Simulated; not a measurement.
# The band structure of ScF₃

ScF₃ in the cubic space group Pm3̄m; a = 4.052 Å. The plot shows bands computed with LDA (a plane-wave cutoff of 420 eV and 8 × 8 × 8 k-points). Dots are the computed points. Zero is the top of the valence band.

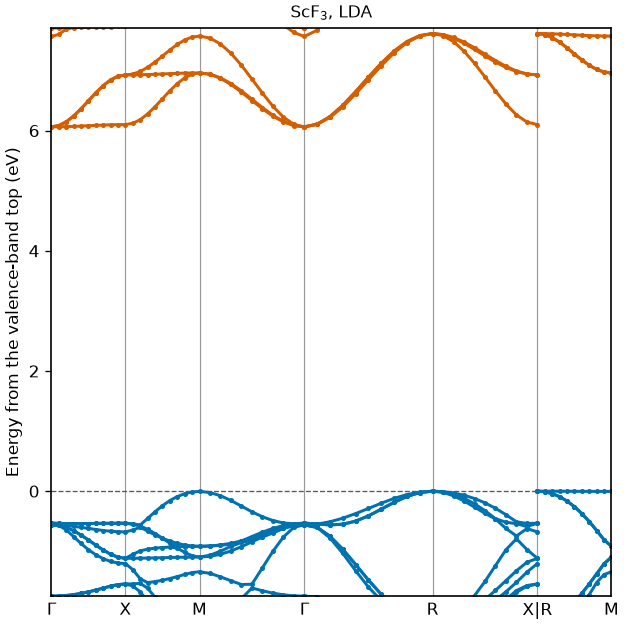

On the lines shown, the highest filled state is at R, the lowest empty one at Γ. That makes an indirect gap of 6.06 eV. Vertical transitions start at 6.59 eV, at Γ. Another maximum, at M, lies only 4 meV lower. Gaps from LDA tend to fall short of measured ones, often by a third or more.

| point | highest filled (eV) | lowest empty (eV) | difference (eV) |
| --- | --- | --- | --- |
| Γ | −0.53 | 6.06 | 6.59 |
| X | −0.53 | 6.10 | 6.63 |
| M | 0.00 | 6.96 | 6.96 |
| R | 0.00 | 7.62 | 7.62 |

Cost of the run (SCF and bands, LDA, ScF3, 4 atoms, k-mesh 8×8×8, cutoff 420 eV): 3.1 s of wall time on 4 threads of Arm Neoverse V1, shared host.
